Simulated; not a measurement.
Mo2CS4O: single-point calculation

- system: Mo2CS4O (slab, 8 atoms in the cell)
- method: DFT, RPBE, dispersion d3bj, plane waves, PAW, no spin polarisation

The structure derives from an entry of the Crystallography Open Database. Figures and captions count atoms from 1; the log counts them from 0 in places.

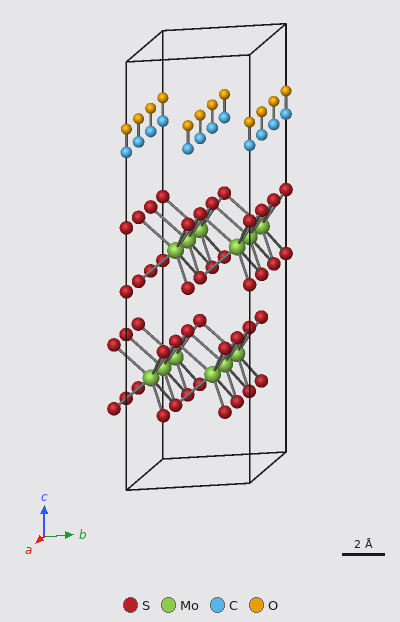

Fig. 1: The input geometry (ball-and-stick view of the 3 × 2 repeat of the cell, with the vacuum cut short, seen slightly off an axis; bonded neighbours outside the cell are drawn too). An atom can appear more than once, as a periodic image.

The input
```yaml
crystal:
  lattice:
    - [3.1529487523, 0.0, 0.0]
    - [-1.5764743761, 2.7305337163, 0.0]
    - [0.0, 0.0, 29.2737674148]
  atoms:
    - { symbol: S, position: [0.3333333333, 0.6666666667, 0.2903623534] }
    - { symbol: Mo, position: [0.6666666667, 0.3333333333, 0.343802079] }
    - { symbol: S, position: [0.3333333333, 0.6666666667, 0.3971894787] }
    - { symbol: S, position: [0.0, 0.0, 0.4958286462] }
    - { symbol: Mo, position: [0.3333333333, 0.6666666667, 0.5492855735] }
    - { symbol: S, position: [0.0, 0.0, 0.6027935181] }
    - { symbol: C, position: [0.0, 0.0, 0.7292029905] }
    - { symbol: O, position: [0.0, 0.0, 0.7679902079] }
basis:
  ecutwfc: 420
kpoints:
  mp_grid: { grid: [9, 9, 1] }
hamiltonian:
  xc: rpbe
  dispersion: d3bj
scf:
  occupations: { method: gaussian, width: 0.05 }
  eigensolver: { kind: davidson }
output:
  forces: true
  eigenvalues: true
efield:
  axis: 3
  dipole_correction: true
  ramp_width: 0.04
```

Run on 2 threads of Arm Neoverse V1, 24 GiB of memory available, shared host.

Command:
```bash
dft run input.yaml --threads 2 --pin off --max-ram 5120MiB --backend cpu --events-out ev --progress --plain --runs-dir out
```

Output
```
Engine: dft, aarch64-unknown-linux-gnu
Pseudopotentials: kind: paw
Pseudopotential: S, paw, valence charge 6, recommended cutoff 420 eV (normal), S.paw
Pseudopotential: Mo, paw, valence charge 14, recommended cutoff 420 eV (normal), Mo.paw
Pseudopotential: C, paw, valence charge 4, recommended cutoff 420 eV (normal), C.paw
Pseudopotential: O, paw, valence charge 6, recommended cutoff 420 eV (normal), O.paw
Functional definition: RPBE
  parameter kappa = 0.804
  parameter beta = 0.06672455060314922
  exchange = rpbe_x(kappa = kappa, mu = beta*pi^2/3)
  correlation = pbe_c(beta = beta)
Crystal: 8 atoms, lattice volume = 252.025 Å³
Basis set: ecut = 420 eV, 4837 PW (Γ), exchange–correlation on 48×48×400 points (8 copies of the dense FFT grid, shifted against one another)
Bands: 39, of which v1, the nominal top of the filled ones, is band 31 counted from 1 (30 counted from 0)
Symmetry: 6 space group operations
Space group: P3m1 (ITA 156), of the structure as read, at distance tolerance 6.3e-5 Å
k-points: 12 of 81 (time reversal used)
Non-local potential: S, projectors of the file, l = 0: 2, l = 1: 2, l = 2: 2
Non-local potential: Mo, projectors of the file, l = 0: 3, l = 1: 2, l = 2: 2, l = 3: 1
Non-local potential: C, projectors of the file, l = 0: 2, l = 1: 2, l = 2: 1
Non-local potential: O, projectors of the file, l = 0: 2, l = 1: 2, l = 2: 1
PAW form: soft (Blöchl's): semilocal exchange-correlation on the pseudo side does not see the compensation charge
PAW frozen core: S, regenerated for the run's functional, and the local potential with it (the file was generated under x = pbe(κ = 0.804, μ = 0.2195149727645171), c = pbe(β = 0.06672455060314922))
PAW frozen core: Mo, regenerated for the run's functional, and the local potential with it (the file was generated under x = pbe(κ = 0.804, μ = 0.2195149727645171), c = pbe(β = 0.06672455060314922))
PAW frozen core: C, regenerated for the run's functional, and the local potential with it (the file was generated under x = pbe(κ = 0.804, μ = 0.2195149727645171), c = pbe(β = 0.06672455060314922))
PAW frozen core: O, regenerated for the run's functional, and the local potential with it (the file was generated under x = pbe(κ = 0.804, μ = 0.2195149727645171), c = pbe(β = 0.06672455060314922))
PAW one-centre angular grid: S, 110 points (default); XC on 64 Gauss nodes
PAW one-centre angular grid: Mo, 590 points (default); XC on 64 Gauss nodes
PAW one-centre angular grid: C, 110 points (default); XC on 64 Gauss nodes
PAW one-centre angular grid: O, 110 points (default); XC on 64 Gauss nodes
Initial density: superposition of atomic densities (neutral atoms: chi_scale 0, normalization atom), corrected by the library's trained network
Initial wavefunctions: pseudopotential atomic-orbital guess
Functional: x = rpbe, c = pbe(β = 0.06672455060314922)
SCF iter   1: F=—  HF=-14384.788580 eV  |F-HF|=—  |Δ(HF+E_count)|=         —  Δρ=4.60e-3  dr2=7.55e-2  ethr=1.77e-3  p=-0.057 e·Å  D=-4.10e-2 V/Å  ΔV_dip=1.20 eV  dr2_dipole=4.04e-2  V_vac-E_F(+/−)=5.87/4.67 eV  ⟨swp⟩=5.8  Hψ=2013  notcnv=0
efield: sawtooth ramp at fractional position 0.0092 (placed from the atoms, in the widest stretch of the axis that holds none; the zero of the levels goes with the place), width 0.0400; the density the first Hamiltonian is built on has a dipole p = -0.057 e·Å; the dipole correction subtracts the counter field D = -4.10e-2 V/Å, which shifts the + side's vacuum level by +1.20 eV against the − side's; the planar-averaged density in the ramp window peaks in size at 6.2e-5 e/Å³
preconditioner: auto → Resta (q_TF=auto, 2.160 Å⁻¹)  ε∞=4.6  [insulator: Δε(μ)=1.147 eV  Ē_g=8.133 eV  σ=0.050 eV  W_gap=1.00  n_scr=20 (ndim 8)  ℏωp=15.5 eV  f_vac=0.451  D(μ)=0.00/eV (n_scr^D=0)  ε∞_Penn≈4.6  vacuum switching on, ρ_ref=4.8e-3 e/Å³]
SCF iter   2: F=—  HF=-14384.794123 eV  |F-HF|=—  |Δ(HF+E_count)|=   5.54e-3  Δρ=2.92e-3  dr2=4.10e-2  ethr=1.22e-4  p=-0.011 e·Å  D=-7.78e-3 V/Å  ΔV_dip=0.23 eV  dr2_dipole=8.24e-5  V_vac-E_F(+/−)=5.13/4.90 eV  ⟨swp⟩=4.8  Hψ=1169  notcnv=0  defer=6
SCF iter   3: F=—  HF=-14384.793512 eV  |F-HF|=—  |Δ(HF+E_count)|=   6.11e-4  Δρ=1.55e-3  dr2=9.67e-3  ethr=6.62e-5  p=-0.007 e·Å  D=-5.23e-3 V/Å  ΔV_dip=0.15 eV  dr2_dipole=3.85e-3  V_vac-E_F(+/−)=4.91/4.75 eV  ⟨swp⟩=3.4  Hψ=928  notcnv=0  defer=7
SCF iter   4: F=—  HF=-14384.791811 eV  |F-HF|=—  |Δ(HF+E_count)|=   1.70e-3  Δρ=9.93e-4  dr2=5.01e-3  ethr=1.56e-5  p=0.013 e·Å  D=9.58e-3 V/Å  ΔV_dip=-0.28 eV  dr2_dipole=1.25e-3  V_vac-E_F(+/−)=4.48/4.76 eV  ⟨swp⟩=4.1  Hψ=1004  notcnv=0  defer=8
SCF iter   5: F=—  HF=-14384.790775 eV  |F-HF|=—  |Δ(HF+E_count)|=   1.04e-3  Δρ=2.85e-4  dr2=6.33e-4  ethr=8.08e-6  p=0.028 e·Å  D=1.98e-2 V/Å  ΔV_dip=-0.58 eV  dr2_dipole=2.20e-4  V_vac-E_F(+/−)=4.17/4.75 eV  ⟨swp⟩=4.8  Hψ=974  notcnv=0  defer=7
SCF iter   6: F=—  HF=-14384.790216 eV  |F-HF|=—  |Δ(HF+E_count)|=   5.59e-4  Δρ=1.12e-4  dr2=8.20e-5  ethr=1.02e-6  p=0.035 e·Å  D=2.53e-2 V/Å  ΔV_dip=-0.74 eV  dr2_dipole=6.11e-8  V_vac-E_F(+/−)=4.06/4.80 eV  ⟨swp⟩=3.8  Hψ=1018  notcnv=0  defer=7
SCF iter   7: F=—  HF=-14384.790249 eV  |F-HF|=—  |Δ(HF+E_count)|=   3.31e-5  Δρ=8.17e-5  dr2=4.15e-5  ethr=1.32e-7  p=0.036 e·Å  D=2.62e-2 V/Å  ΔV_dip=-0.77 eV  dr2_dipole=1.88e-6  V_vac-E_F(+/−)=4.04/4.81 eV  ⟨swp⟩=3.8  Hψ=1004  notcnv=0  defer=4
iter 8 solved again at ethr=6.12e-9 eV; its pass at ethr=6.69e-8 eV (dr2=3.79e-6 eV) is discarded
SCF iter   8: F=—  HF=-14384.790244 eV  |F-HF|=—  |Δ(HF+E_count)|=   4.57e-6  Δρ=2.73e-5  dr2=3.92e-6  ethr=6.12e-9  p=0.037 e·Å  D=2.64e-2 V/Å  ΔV_dip=-0.77 eV  dr2_dipole=3.70e-7  V_vac-E_F(+/−)=4.04/4.82 eV  ⟨swp⟩=3.1  Hψ=1774  notcnv=0  defer=1
SCF iter   9: F=—  HF=-14384.790244 eV  |F-HF|=—  |Δ(HF+E_count)|=   6.84e-7  Δρ=7.30e-6  dr2=5.16e-7  ethr=6.12e-9  p=0.037 e·Å  D=2.66e-2 V/Å  ΔV_dip=-0.78 eV  dr2_dipole=2.61e-10  V_vac-E_F(+/−)=4.04/4.82 eV  ⟨swp⟩=3.4  Hψ=931  notcnv=0  defer=1
SCF iter  10: F=—  HF=-14384.790243 eV  |F-HF|=—  |Δ(HF+E_count)|=   2.09e-7  Δρ=6.69e-6  dr2=6.82e-7  ethr=8.32e-10  p=0.037 e·Å  D=2.66e-2 V/Å  ΔV_dip=-0.78 eV  dr2_dipole=2.70e-9  V_vac-E_F(+/−)=4.04/4.82 eV  ⟨swp⟩=3.9  Hψ=1025  notcnv=0  defer=1
SCF iter  11: F=-14384.790243 eV  HF=-14384.790243 eV  |F-HF|=8.52e-9  |Δ(HF+E_count)|=   9.21e-8  Δρ=2.46e-6  dr2=2.42e-8  ethr=8.32e-10  p=0.037 e·Å  D=2.66e-2 V/Å  ΔV_dip=-0.78 eV  dr2_dipole=1.34e-9  V_vac-E_F(+/−)=4.04/4.82 eV  ⟨swp⟩=3.2  Hψ=894  notcnv=0
SCF 1 converged in 11 iterations: F = -14384.790243 eV  dr2 = 2.42e-8
  Residual-converged pass: ⟨swp⟩=4.0  Hψ=1180  notcnv=0  max |occ|·‖R‖ = 6.6e-6 eV (tolerance 6.7e-6 eV)  dr2=2.51e-8  dr2_onsite=5.14e-10  max |Δocc| = 1.0e-51
  greatest PAW one-centre occupation: 0.998 electrons in one spin orbital (limit 2), on the Mo atom at site 1 (counted from 0), in its partial waves of l = 0
```

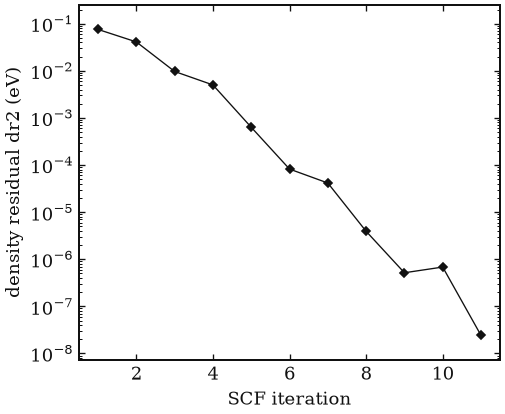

Fig. 2: Convergence of the self-consistent field: density residual dr2 against the SCF iteration. The residual falls almost steadily, with no more than small rises.

```
SCF converged after 11 iterations
Free energy (F): -14384.790243 eV
Harris-Foulkes:  -14384.790243 eV  (|F-HF|=8.52e-9)
Internal energy: -14384.790243 eV  (E = F + TS)
E sigma→0 (E₀):  -14384.790243 eV
Fermi energy:    3.189303 eV
Dipole field:    D = 0.026551 V/Å  (p = 0.036979 e·Å, saw-weighted, corrected)
Work function:   Φ+ = 4.0431 eV   Φ− = 4.8204 eV
Levels:          The Fermi level and band energies are counted from a zero that moves with the ramp; work functions are not
--- Per-component energies (eV) ---
  E_band       = -816.587027
  E_kinetic    = 1568.181211
  E_local      = -50921.557408  (includes V_loc(G=0)·N_el)
  E_nonlocal   = 471.332439
  E_hartree    = 24683.644811
  E_xc         = -877.423004
  E_vxc        = -958.932041  (∫ρ·V_xc dr)
  E_paw        = -9088.753134  (= ΣΔE_a)
  E_vpaw       = -344.520009  (= ΣTr[D̂ρ^β])
  E_aug_tail   = 0.002515  (compensation charges beyond the density's cutoff)
  E_efield     = 0.000491  (sawtooth field / dipole correction)
  E_vefield    = 1.605072  (∫n·V_field dr)
  E_ewald      = 19791.910649
  E_disp       = -11.764659  (pairwise vdW)
  E_core_change = -0.364154  (= ΣΔE_core)
  E_smearing   = -0.000000  (= −TS)
  E_closure    = -0.000000  (closes the sum)
  Σ components = -14384.790243   (vs F -14384.790243, Δ=0.00e0)
--- Forces (eV/Å), atoms counted from 1 ---
  atom   1  S     -0.00000000    -0.00000000     0.56389939
  atom   2  Mo    -0.00000000     0.00000000     0.07503603
  atom   3  S      0.00000000     0.00000000    -0.38355287
  atom   4  S     -0.00000000    -0.00000000     0.41034242
  atom   5  Mo     0.00000000     0.00000000    -0.04192520
  atom   6  S      0.00000000     0.00000000    -0.62852663
  atom   7  C      0.00000000     0.00000000    -0.42236150
  atom   8  O     -0.00000000    -0.00000000     0.42708362
  max |Σ_I F_I| component: 4.73e-6 eV/Å
--- Band table (eV; the first three rows and the last of 12) ---
  k-point 0: bands = ["-58.7462", "-58.6723", "-32.9039", "-32.8301", "-32.6641", "-32.6641", "-32.5916", "-32.5916", "-22.5011", "-12.1866", "-11.9878", "-10.9033", "-10.6140", "-7.5140", "-4.1212", "-4.1212", "-3.9253", "-3.3388", "-3.0331", "-0.4929", "-0.4929", "-0.4310", "-0.4310", "-0.2670", "0.6279", "0.6279", "0.6961", "0.6961", "0.8939", "1.8917", "2.6773", "4.9037", "4.9037", "4.9969", "4.9969", "5.1570", "5.1570", "5.2618", "5.2618"]
  k-point 1: bands = ["-58.7413", "-58.6674", "-32.8942", "-32.8204", "-32.7131", "-32.6752", "-32.6407", "-32.6027", "-22.4780", "-11.9991", "-11.8017", "-10.8174", "-10.5428", "-7.4655", "-4.3972", "-4.1596", "-3.7177", "-3.1322", "-2.8167", "-0.8919", "-0.8289", "-0.7098", "-0.3000", "-0.2364", "-0.1111", "0.3403", "0.4122", "0.8418", "1.2939", "1.8427", "2.3917", "4.7287", "4.7502", "4.8219", "4.9097", "4.9508", "5.0650", "5.2236", "5.3357"]
  k-point 2: bands = ["-58.7288", "-58.6549", "-32.8696", "-32.8355", "-32.7958", "-32.7633", "-32.7032", "-32.6308", "-22.4187", "-11.4868", "-11.2974", "-10.5833", "-10.3516", "-7.3403", "-4.9026", "-4.2536", "-3.2923", "-2.7717", "-2.4306", "-1.6450", "-1.5726", "-1.4166", "-1.0662", "-0.2456", "-0.1663", "0.2019", "0.2735", "0.6694", "1.1092", "1.4702", "1.6322", "4.1888", "4.5324", "4.5717", "4.6953", "4.9346", "5.2278", "5.2674", "5.7774"]
  k-point 11: bands = ["-58.6985", "-58.6246", "-32.9710", "-32.9245", "-32.8991", "-32.8522", "-32.8102", "-32.7362", "-22.2728", "-9.8835", "-9.8329", "-9.8194", "-9.7585", "-7.0296", "-5.1919", "-5.1919", "-3.4154", "-3.3579", "-2.6202", "-2.5161", "-2.0443", "-2.0303", "-1.5940", "-1.5014", "-1.3543", "-0.8388", "-0.7668", "-0.1412", "0.0116", "2.0970", "2.1794", "3.8763", "3.9421", "4.3855", "4.3974", "5.1331", "5.1380", "5.7730", "5.8319"]
```

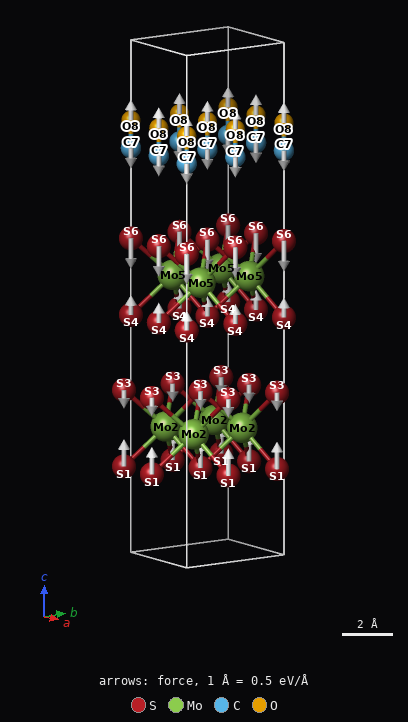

Fig. 3: Forces on the atoms as white arrows (ball-and-stick view of the 2 × 2 repeat of the cell, with the vacuum cut short, seen slightly off an axis; bonded neighbours outside the cell are drawn too; atoms are numbered from 1 in the order of the input); the smallest are left out. The largest act on S6 (0.63 eV/Å); S1 (0.56 eV/Å); O8 (0.43 eV/Å); C7 (0.42 eV/Å), among others. The geometry is not a stationary point of this energy.

Results in brief

- outcome: converged
- electrons treated: 62
- free energy: −14384.7902 eV
- Fermi energy: 3.189 eV
- gap on the k-point mesh: 1.03 eV
- largest force (length of the vector): 0.629 eV/Å
- wall time: 9.2 s (CPU time 18 s)
- peak memory: 0.48 GiB

Notes

Settings chosen away from the usual ones: scf.eigensolver.kind set to davidson; hamiltonian.xc set to rpbe (from pbe).
